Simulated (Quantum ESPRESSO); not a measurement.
# Electron bands of GaP

GaP in the trigonal space group R3̄m; a = 3.845 Å and c = 18.999 Å. The bands below were taken from a PBEsol calculation by Quantum ESPRESSO (a plane-wave cutoff of 612 eV and 6 × 6 × 6 k-points). Dots are the computed points. Zero is the top of the valence band.

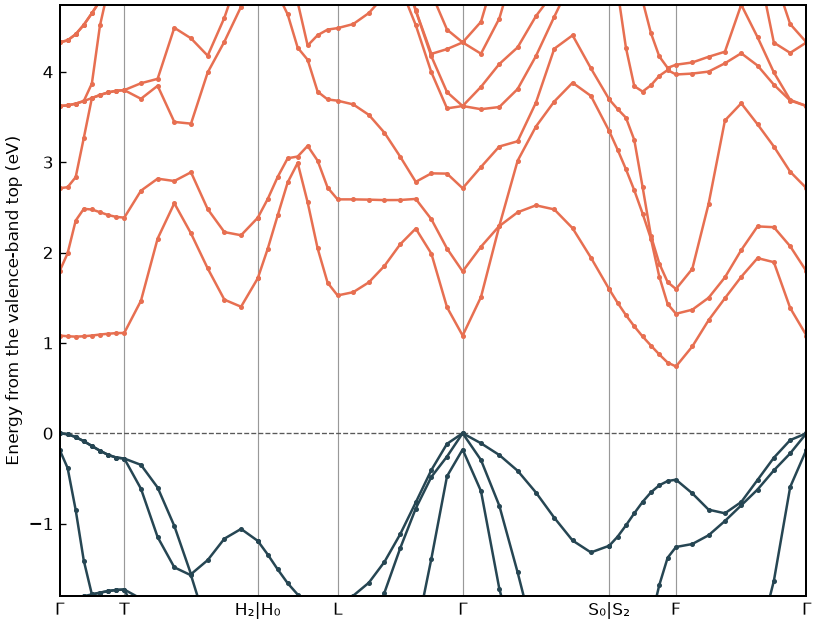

Along this path the valence-band top lies at Γ and the conduction-band bottom at F. The gap between them is 0.74 eV and indirect; the smallest vertical gap is 1.08 eV, at Γ. Gaps from PBEsol tend to fall short of measured ones, often by a third or more. This is not the usual form of GaP, which has the space group F4̄3m.

| point | highest filled (eV) | lowest empty (eV) | difference (eV) |
| --- | --- | --- | --- |
| Γ | 0.00 | 1.08 | 1.08 |
| T | −0.28 | 1.11 | 1.39 |
| H₂ | −1.19 | 1.71 | 2.91 |
| H₀ | −1.19 | 1.71 | 2.91 |
| L | −1.85 | 1.52 | 3.37 |
| S₀ | −1.25 | 1.59 | 2.84 |
| S₂ | −1.25 | 1.59 | 2.84 |
| F | −0.51 | 0.74 | 1.25 |

Some of these levels lie outside the frame of the plot.

The run (Quantum ESPRESSO's pw.x, bands at fixed density, PBEsol, GaP, 4 atoms, cutoff 45 Ry) took 44 s on 4 MPI ranks of Arm Neoverse V2, shared host. The earlier runs whose files it reads are not counted.

[This study's Quantum ESPRESSO runs used version 7.5.]
